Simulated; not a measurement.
# Single-point calculation, with input and output: EuNi2GeSi (part 1 of 2)

- system: EuNi2GeSi (I4mm, 5 atoms in the cell)
- method: DFT PBEsol, scalar-relativistic, plane waves, PAW, spin-polarised

The structure derives from a Materials Project entry. Figures and captions count atoms from 1; the log counts them from 0 in places.

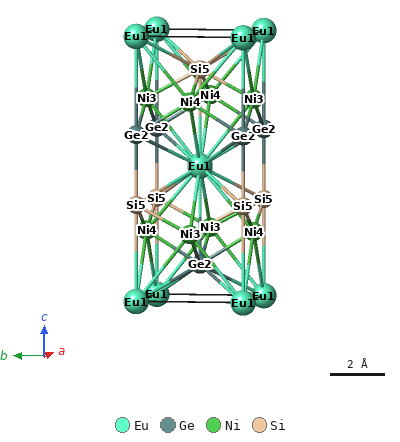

**Figure 1.** The structure as given in the input (ball-and-stick view of the cell 2 times as large as that of the calculation, set on its symmetry axes, seen at an oblique angle; atoms are numbered from 1 in the order of the input). An atom can appear more than once, as a periodic image.

Input file:
```yaml
crystal:
  lattice:
    - [-2.04570975, 2.04570975, 4.98850192]
    - [2.04570975, -2.04570975, 4.98850192]
    - [2.04570975, 2.04570975, -4.98850192]
  atoms:
    - { symbol: Eu, position: [0.99899, 0.99899, 0.0], spin: 7.0 }
    - { symbol: Ge, position: [0.628344, 0.628344, 0.0] }
    - { symbol: Ni, position: [0.754544, 0.254544, 0.5], spin: 0.8 }
    - { symbol: Ni, position: [0.254544, 0.754544, 0.5], spin: 0.8 }
    - { symbol: Si, position: [0.363577, 0.363577, 0.0] }
basis:
  ecutwfc: 420
kpoints:
  mp_grid: { grid: [6, 6, 6] }
hamiltonian:
  xc: pbesol
scf:
  occupations: { method: gaussian, width: 0.1 }
  lower_state_search: "off"
output:
  forces: true
  stress: true
  eigenvalues: true
  populations: true
  hubbard: { sites: [{ species: Eu, l: f }] }
magnetization:
  spin_polarized: true
```

Machine: 8 threads of AMD EPYC (Zen 4), 24 GiB of memory available, shared host.

Run as:
```bash
dft run input.yaml --threads 8 --pin off --max-ram 14336MiB --backend cpu --events-out ev --progress --plain --runs-dir out
```

Log:
```
Eu: projections on atomic orbitals take those of the free atom [Kr 4d10] 4f7 5s2 5p6 5d0 6s2, of charge +0.00 (hamiltonian.pseudopotentials.projection_atoms); the dataset's partial waves leave at most 1.0e-3 of an orbital's norm unspanned inside its sphere
Engine: dft, x86_64-unknown-linux-gnu
Pseudopotentials: kind: paw
Pseudopotential: Eu, paw, valence charge 17, recommended cutoff 420 eV (normal), Eu.paw
Pseudopotential: Ge, paw, valence charge 14, recommended cutoff 420 eV (normal), Ge.paw
Pseudopotential: Ni, paw, valence charge 18, recommended cutoff 420 eV (normal), Ni.paw
Pseudopotential: Si, paw, valence charge 4, recommended cutoff 420 eV (normal), Si.paw
Functional definition: PBEsol
  exchange = pbesol_x
  correlation = pbesol_c
Crystal: 5 atoms, lattice volume = 83.506 Å³
Basis set: ecut = 420 eV, 1653 PW (Γ), exchange–correlation on 80×80×80 points (8 copies of the dense FFT grid, shifted against one another)
Bands: 48, of which v1, the nominal top of the filled ones, is band 36 counted from 1 (35 counted from 0)
Symmetry: 8 space group operations
Space group: I4mm (ITA 107), of the structure as read, at distance tolerance 4.4e-5 Å
Magnetic group: BNS 107.227 (UNI 887), of the structure as read, at distance tolerance 4.4e-5 Å
k-points: 30 of 216 (time reversal used)
Non-local potential: Eu, projectors of the file, l = 0: 3, l = 1: 2, l = 2: 2, l = 3: 3
Non-local potential: Ge, projectors of the file, l = 0: 2, l = 1: 2, l = 2: 3, l = 3: 1
Non-local potential: Ni, projectors of the file, l = 0: 3, l = 1: 2, l = 2: 3, l = 3: 1
Non-local potential: Si, projectors of the file, l = 0: 2, l = 1: 2, l = 2: 2
PAW form: soft (Blöchl's): semilocal exchange-correlation on the pseudo side does not see the compensation charge
PAW frozen core: Eu, regenerated for the run's functional, and the local potential with it (the file was generated under x = pbe(κ = 0.804, μ = 0.2195149727645171), c = pbe(β = 0.06672455060314922))
PAW frozen core: Ge, regenerated for the run's functional, and the local potential with it (the file was generated under x = pbe(κ = 0.804, μ = 0.2195149727645171), c = pbe(β = 0.06672455060314922))
PAW frozen core: Ni, regenerated for the run's functional, and the local potential with it (the file was generated under x = pbe(κ = 0.804, μ = 0.2195149727645171), c = pbe(β = 0.06672455060314922))
PAW frozen core: Si, regenerated for the run's functional, and the local potential with it (the file was generated under x = pbe(κ = 0.804, μ = 0.2195149727645171), c = pbe(β = 0.06672455060314922))
PAW one-centre angular grid: Eu, 590 points (default); XC on 64 Gauss nodes
PAW one-centre angular grid: Ge, 590 points (default); XC on 64 Gauss nodes
PAW one-centre angular grid: Ni, 590 points (default); XC on 64 Gauss nodes
PAW one-centre angular grid: Si, 110 points (default); XC on 64 Gauss nodes
Initial density: superposition of atomic densities (chi_scale 0.1, normalization cell)
Starting moments: Σ|m| = 8.6 μB on 3 of 5 sites
Initial wavefunctions: pseudopotential atomic-orbital guess
Functional: x = pbesol(κ = 0.804, μ = 0.12345679012345678), c = pbesol(β = 0.046)
SCF iter   1: F=—  HF=-25151.503176 eV  |F-HF|=—  |Δ(HF+E_count)|=         —  Δρ=1.95e-1 (↑1.41e-1 ↓1.95e-1)  dr2=1.42e1  dr2_m=1.95e1  M=6.933 μB ∫|m|=6.969 μB  β_m=0.30  ethr=3.10e-3  ⟨swp⟩=6.3  Hψ=10590  notcnv=0  defer=3
preconditioner: auto → Kerker (q_TF=auto, 2.656 Å⁻¹)  [metal: Δε(μ)=0.008 eV  Ē_g=12.131 eV  σ=0.100 eV  W_gap=0.04  n_scr=32 (ndim 8)  ℏωp=29.6 eV  f_vac=0.000  D(μ)=11.09/eV (n_scr^D=170)]
spin=Collinear: Kerker preconditioning applied to the charge; magnetization (m = ρ↑ − ρ↓) channel mixes plain (no charge-response kernel on spin).
SCF iter   2: F=—  HF=-25152.806714 eV  |F-HF|=—  |Δ(HF+E_count)|=    1.30e0  Δρ=1.94e-1 (↑1.94e-1 ↓1.21e-1)  dr2=6.83e0  dr2_m=1.77e1  M=8.066 μB ∫|m|=8.124 μB  β_m=0.30  ethr=3.10e-3  ⟨swp⟩=3.2  Hψ=6173  notcnv=0  defer=249
SCF iter   3: F=—  HF=-25152.582177 eV  |F-HF|=—  |Δ(HF+E_count)|=   2.25e-1  Δρ=1.10e-1 (↑1.10e-1 ↓9.07e-2)  dr2=1.75e0  dr2_m=7.52e0  M=7.413 μB ∫|m|=7.484 μB  β_m=0.30  ethr=3.10e-3  ⟨swp⟩=3.5  Hψ=5282  notcnv=0  defer=216
SCF iter   4: F=—  HF=-25153.123071 eV  |F-HF|=—  |Δ(HF+E_count)|=   5.41e-1  Δρ=8.04e-2 (↑8.04e-2 ↓7.68e-2)  dr2=2.02e1  dr2_m=8.79e-1  M=5.853 μB ∫|m|=5.950 μB  β_m=0.30  ethr=2.46e-3  ⟨swp⟩=3.1  Hψ=4914  notcnv=0  defer=213
SCF iter   5: F=—  HF=-25155.745872 eV  |F-HF|=—  |Δ(HF+E_count)|=    2.62e0  Δρ=2.57e-1 (↑2.57e-1 ↓8.76e-2)  dr2=9.50e1  dr2_m=7.46e0  M=4.000 μB ∫|m|=4.146 μB  β_m=0.30  ethr=2.46e-3  ⟨swp⟩=3.6  Hψ=5876  notcnv=0  defer=207
SCF iter   6: F=—  HF=-25152.576361 eV  |F-HF|=—  |Δ(HF+E_count)|=    3.17e0  Δρ=8.96e-2 (↑1.42e-2 ↓8.96e-2)  dr2=8.03e0  dr2_m=1.42e0  M=6.161 μB ∫|m|=6.243 μB  β_m=0.30  ethr=2.46e-3  ⟨swp⟩=3.6  Hψ=6497  notcnv=0  defer=188
SCF iter   7: F=—  HF=-25152.558029 eV  |F-HF|=—  |Δ(HF+E_count)|=   1.83e-2  Δρ=1.07e-1 (↑1.07e-1 ↓7.23e-2)  dr2=1.50e0  dr2_m=6.06e0  M=7.358 μB ∫|m|=7.418 μB  β_m=0.30  ethr=2.46e-3  ⟨swp⟩=2.5  Hψ=4031  notcnv=0  defer=199
SCF iter   8: F=—  HF=-25152.706612 eV  |F-HF|=—  |Δ(HF+E_count)|=   1.49e-1  Δρ=7.33e-2 (↑7.33e-2 ↓5.00e-2)  dr2=5.48e-1  dr2_m=2.89e0  M=7.239 μB ∫|m|=7.298 μB  β_m=0.30  ethr=2.12e-3  ⟨swp⟩=2.2  Hψ=3467  notcnv=0  defer=201
SCF iter   9: F=—  HF=-25152.778781 eV  |F-HF|=—  |Δ(HF+E_count)|=   7.22e-2  Δρ=3.71e-2 (↑1.36e-2 ↓3.71e-2)  dr2=5.13e-1  dr2_m=4.82e-1  M=6.803 μB ∫|m|=6.875 μB  β_m=0.30  ethr=7.71e-4  ⟨swp⟩=2.7  Hψ=3600  notcnv=0  defer=203
SCF iter  10: F=—  HF=-25152.792487 eV  |F-HF|=—  |Δ(HF+E_count)|=   1.37e-2  Δρ=3.57e-2 (↑3.57e-2 ↓2.79e-2)  dr2=5.66e-2  dr2_m=7.75e-1  M=7.071 μB ∫|m|=7.132 μB  β_m=0.30  ethr=7.23e-4  ⟨swp⟩=2.0  Hψ=3505  notcnv=0  defer=199
SCF iter  11: F=—  HF=-25152.817228 eV  |F-HF|=—  |Δ(HF+E_count)|=   2.47e-2  Δρ=2.71e-2 (↑2.71e-2 ↓1.96e-2)  dr2=5.15e-2  dr2_m=4.16e-1  M=7.057 μB ∫|m|=7.116 μB  β_m=0.30  ethr=7.97e-5  ⟨swp⟩=1.6  Hψ=2974  notcnv=0  defer=199
SCF iter  12: F=—  HF=-25152.826480 eV  |F-HF|=—  |Δ(HF+E_count)|=   9.25e-3  Δρ=1.40e-2 (↑1.35e-2 ↓1.40e-2)  dr2=3.73e-4  dr2_m=1.45e-1  M=6.973 μB ∫|m|=7.034 μB  β_m=0.30  ethr=7.25e-5  ⟨swp⟩=1.7  Hψ=3055  notcnv=0  defer=199
Mixer restart at iter 12: flushing history
spin-set hold released at iteration 12 (site moments contracting): the magnetisation degrees of freedom join the quasi-Newton model from the next iteration; the mixer history was flushed
SCF iter  13: F=—  HF=-25152.832417 eV  |F-HF|=—  |Δ(HF+E_count)|=   5.94e-3  Δρ=1.41e-2 (↑1.41e-2 ↓9.74e-3)  dr2=1.79e-2  dr2_m=1.09e-1  M=7.005 μB ∫|m|=7.063 μB  β_m=0.65  ethr=5.25e-7  ⟨swp⟩=2.0  Hψ=3905  notcnv=0  defer=199
SCF iter  14: F=—  HF=-25152.882320 eV  |F-HF|=—  |Δ(HF+E_count)|=   4.99e-2  Δρ=3.90e-2 (↑3.90e-2 ↓1.33e-2)  dr2=1.86e0  dr2_m=2.40e-1  M=6.545 μB ∫|m|=6.617 μB  β_m=0.20  ethr=5.25e-7  ⟨swp⟩=3.1  Hψ=6865  notcnv=0  defer=199  recentre
SCF iter  15: F=—  HF=-25152.836223 eV  |F-HF|=—  |Δ(HF+E_count)|=   4.61e-2  Δρ=5.63e-3 (↑4.99e-3 ↓5.63e-3)  dr2=4.53e-4  dr2_m=2.16e-2  M=6.946 μB ∫|m|=7.004 μB  β_m=0.63  ethr=5.25e-7  ⟨swp⟩=3.0  Hψ=6547  notcnv=0  defer=194
SCF iter  16: F=—  HF=-25152.838808 eV  |F-HF|=—  |Δ(HF+E_count)|=   2.59e-3  Δρ=3.31e-3 (↑3.31e-3 ↓6.30e-4)  dr2=7.24e-3  dr2_m=2.60e-3  M=6.894 μB ∫|m|=6.951 μB  β_m=0.81  ethr=5.25e-7  ⟨swp⟩=2.1  Hψ=4982  notcnv=0  defer=194
SCF iter  17: F=—  HF=-25152.839895 eV  |F-HF|=—  |Δ(HF+E_count)|=   1.09e-3  Δρ=3.12e-3 (↑2.27e-3 ↓3.12e-3)  dr2=1.78e-2  dr2_m=4.20e-4  M=6.901 μB ∫|m|=6.955 μB  β_m=0.59  ethr=5.25e-7  ⟨swp⟩=2.6  Hψ=5329  notcnv=0  defer=192
SCF iter  18: F=—  HF=-25152.838674 eV  |F-HF|=—  |Δ(HF+E_count)|=   1.22e-3  Δρ=2.30e-3 (↑2.30e-3 ↓7.41e-4)  dr2=5.64e-3  dr2_m=1.01e-3  M=6.883 μB ∫|m|=6.937 μB  β_m=0.65  ethr=5.25e-7  ⟨swp⟩=2.2  Hψ=4912  notcnv=0  defer=192
SCF iter  19: F=—  HF=-25152.838568 eV  |F-HF|=—  |Δ(HF+E_count)|=   1.06e-4  Δρ=1.36e-3 (↑1.36e-3 ↓3.49e-4)  dr2=1.95e-3  dr2_m=3.43e-4  M=6.889 μB ∫|m|=6.942 μB  β_m=0.50  ethr=5.25e-7  ⟨swp⟩=1.0  Hψ=2688  notcnv=0  defer=192
SCF iter  20: F=—  HF=-25152.838508 eV  |F-HF|=—  |Δ(HF+E_count)|=   5.99e-5  Δρ=2.39e-4 (↑2.39e-4 ↓4.83e-5)  dr2=6.25e-5  dr2_m=1.14e-5  M=6.898 μB ∫|m|=6.952 μB  β_m=0.40  ethr=5.25e-7  ⟨swp⟩=1.0  Hψ=2689  notcnv=0  defer=192
SCF iter  21: F=—  HF=-25152.838498 eV  |F-HF|=—  |Δ(HF+E_count)|=   9.76e-6  Δρ=3.20e-5 (↑3.20e-5 ↓1.52e-5)  dr2=9.75e-7  dr2_m=1.25e-7  M=6.901 μB ∫|m|=6.954 μB  β_m=0.70  ethr=8.81e-8  ⟨swp⟩=1.0  Hψ=2786  notcnv=0  defer=192
SCF iter  22: F=—  HF=-25152.838498 eV  |F-HF|=—  |Δ(HF+E_count)|=   2.59e-7  Δρ=2.51e-5 (↑2.51e-5 ↓7.23e-6)  dr2=4.75e-7  dr2_m=1.07e-7  M=6.901 μB ∫|m|=6.954 μB  β_m=0.74  ethr=1.37e-9  ⟨swp⟩=2.0  Hψ=4182  notcnv=0  defer=192
SCF iter  23: F=—  HF=-25152.838498 eV  |F-HF|=—  |Δ(HF+E_count)|=   9.12e-9  Δρ=2.62e-5 (↑2.62e-5 ↓1.06e-5)  dr2=8.83e-7  dr2_m=1.18e-7  M=6.900 μB ∫|m|=6.953 μB  β_m=0.61  ethr=6.69e-10  ⟨swp⟩=1.5  Hψ=2908  notcnv=0  defer=192
SCF iter  24: F=—  HF=-25152.838498 eV  |F-HF|=—  |Δ(HF+E_count)|=   2.04e-8  Δρ=1.48e-5 (↑1.48e-5 ↓5.11e-6)  dr2=2.60e-7  dr2_m=3.90e-8  M=6.901 μB ∫|m|=6.953 μB  β_m=0.80  ethr=6.69e-10  ⟨swp⟩=1.0  Hψ=2688  notcnv=0  defer=192
SCF iter  25: F=-25152.838498 eV  HF=-25152.838498 eV  |F-HF|=1.92e-8  |Δ(HF+E_count)|=   7.55e-9  Δρ=4.28e-6 (↑4.28e-6 ↓7.93e-7)  dr2=1.87e-8  dr2_m=3.44e-9  M=6.901 μB ∫|m|=6.954 μB  ethr=1.41e-10  ⟨swp⟩=9.4  Hψ=11049  notcnv=0
SCF 1 converged in 25 iterations: F = -25152.838498 eV  dr2 = 1.87e-8
  greatest PAW one-centre occupation: 1.001 electrons in one spin orbital (limit 2), on the Ni atom at site 2 (counted from 0), in its partial waves of l = 1
```

The PBEsol single point behind this (5 atoms in its input) took 6 s of wall time on 8 threads of AMD EPYC 9B14 (Zen 4). The machine was shared with other jobs. The program was a development build.
